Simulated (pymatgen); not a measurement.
# Na₃In₂P₃O₁₂ in two crystal structures

Na₃In₂P₃O₁₂ is shown here in two structures: monoclinic C2/c with a = 12.626 Å, b = 12.979 Å, c = 6.706 Å and β = 114.4°, and monoclinic Cc with a = 15.810 Å, b = 9.131 Å, c = 9.118 Å and β = 125.1°; both cells were computed by DFT. Both X-ray powder patterns were calculated from the crystal structure from 0° to 30° for Co Kα radiation (1.7903 Å) (kinematic theory, neutral, spherical atoms, B factors of 0.5 to 0.8 Å²). Lines under 2 % of the strongest are left out.

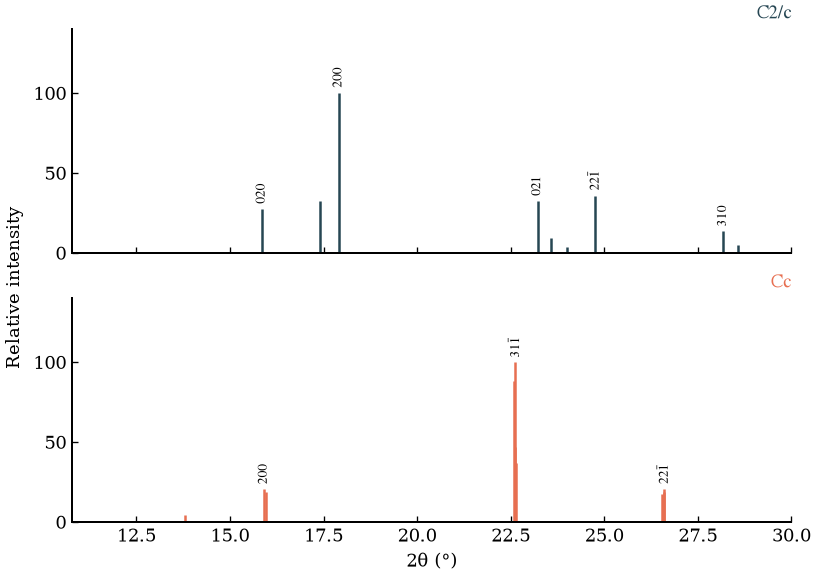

A line at 17.91° (100 %) points to C2/c: Cc has none within 0.6° of it. A line at 22.62° (100 %) points to Cc: C2/c has none within 0.6° of it. The C2/c form takes 12.5 Å³ an atom, the Cc form 13.5 Å³. The simulation doesn't tell which of the two is stable.

What the underlying runs cost (pymatgen, X-ray powder pattern, Na3In2P3O12): 2 runs, 1.4 s each, on 1 thread of Arm Neoverse V1, shared host.
